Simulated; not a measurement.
# ScGa₃ in the zone of its parent lattice

ScGa₃ in the cubic space group Pm3̄m, a = 4.095 Å. The primitive cell is four times as large as that of a simpler lattice with one atom a cell, if the elements that take turns on its sites are counted as one. Left: every level that holds over 1.5 % of a small-cell state at that k, drawn alike. Right: the same levels with an area in proportion to that share. Calculated with the LDA functional (a plane-wave cutoff of 420 eV and 8 × 8 × 8 k-points). Zero is the Fermi level. Labels are those of the small cell's zone, taken as ideal.

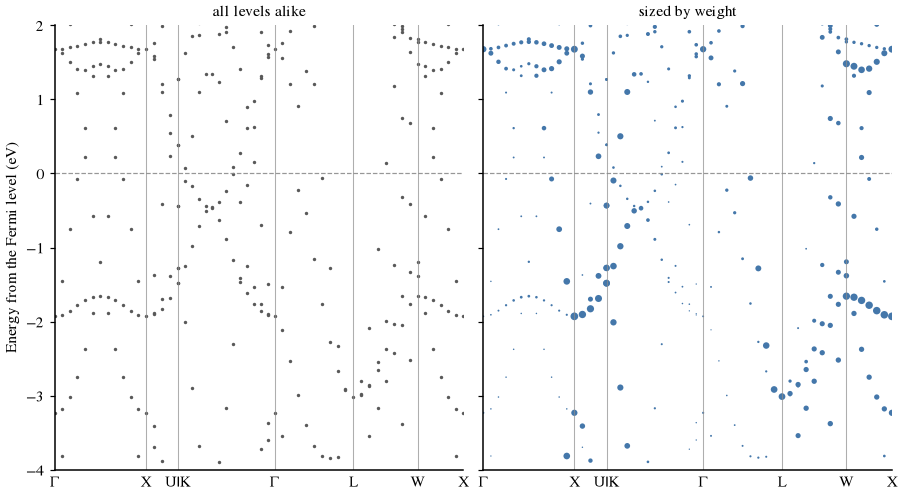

Levels that hold at least 0.8 of a state, those at one energy counted together, carry 21 % of the filled weight down to −4.0 eV, fragments under one half 46 %. Parts of the simple lattice's bands survive, others are split by the order. Deeper bands aren't counted, and may be mixed less or more.

At this cell the functional itself gives a pressure of −5 GPa. Spin–orbit coupling is left out.

Measured cost: 3.1 s on 4 threads of Intel Xeon 6975P-C (Granite Rapids), shared host (SCF, states at listed k-points, bands and DOS, LDA, ScGa3, 4 atoms, k-mesh 8×8×8, cutoff 420 eV, dense mesh 12×12×12).
